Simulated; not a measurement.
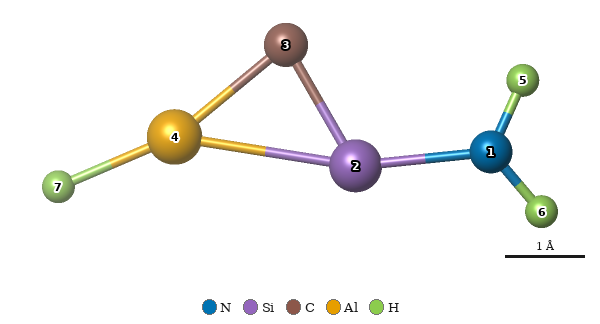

Fig. 1: The structure (ball-and-stick view, seen at a tilt; atoms are numbered from 1 in the order of the input). Sticks mark near contacts. Bond lengths as drawn: Al–C 1.84 Å, Al–H 1.61 Å, Al–Si 2.35 Å, C–Si 1.78 Å, H–N 1.01 Å and N–Si 1.75 Å.

# CH$_{3}$AlNSi (charge −1): single-point calculation

CH$_{3}$AlNSi, charge −1, SMILES N[Si]1=[C-][AlH]1, computed with RKS PBE-D4/def2-TZVPPD.

The geometry is a minimum found at another level. The geometry comes from this level: PBE0-D4/def2-TZVPD.

What the program printed:
```
Functional definition: PBE
  name "PBE"
  cite "Perdew, Burke & Ernzerhof, Phys. Rev. Lett. 77, 3865 (1996) doi:10.1103/PhysRevLett.77.3865"
  parent pbe
  parameter kappa = 0.804
  parameter beta = 0.06672455060314922
  exchange = pbe_x(kappa = kappa, mu = beta*pi^2/3)
  correlation = pbe_c(beta = beta)
1136 factors; their error is unknown
mean field evaluation 1: about -17021.9002 eV, gradient 8.2e1 eV
mean field evaluation 2: about -16874.2747 eV, gradient 1.6e2 eV
mean field evaluation 4: about -17035.8777 eV, gradient 3.1e1 eV
mean field evaluation 8: about -17039.2573 eV, gradient 1.1e0 eV
mean field evaluation 16: about -17039.2446 eV, gradient 3.5e-3 eV
mean field -17039.24458448 eV, -626.1806888649 hartree, gradient 7.6e-5 eV, S^2 0.000000; 0 other end points of the search recorded, 0 dependent functions left out
reference -17039.24463364 eV, -626.1806906713 hartree; 22, 22 occupied and 199, 199 virtual orbitals, 1136 factors
Total energy: -17039.43243744 eV, -626.1875923339 hartree
```

This output came from the following input.

Input:
```yaml
crystal:
  periodic: [false, false, false]
  atoms:
    - {symbol: N, position_ang: [-1.204309, 1.404525, 0.164871]}
    - {symbol: Si, position_ang: [-0.216973, 0.035100, -0.277990]}
    - {symbol: C, position_ang: [1.118878, -0.308566, 0.854540]}
    - {symbol: Al, position_ang: [1.443725, -1.617137, -0.401512]}
    - {symbol: H, position_ang: [-1.095174, 1.783984, 1.099305]}
    - {symbol: H, position_ang: [-2.116661, 1.567500, -0.230553]}
    - {symbol: H, position_ang: [2.070524, -2.865396, -1.208662]}
basis:
  gaussian: {orbitals: "def2-TZVPPD.json"}
total_charge: -1
hamiltonian: {xc: pbe, dispersion: d4}
```

Launch command:
```bash
dft run in.yaml --threads 2 --pin off --events-out ev --progress --plain --max-ram 4352MiB
```

Results in brief:

```tsv
quantity	value
outcome	converged
total energy	−17039.4324 eV
mean-field energy	−17039.2446 eV
dispersion energy	−0.1878 eV
SCF solution under orbital rotations	stable
hardware	2 threads of AMD EPYC, 31 GiB of memory available, shared host
wall time	3.7 s (CPU time 7 s)
peak memory	0.28 GiB
```
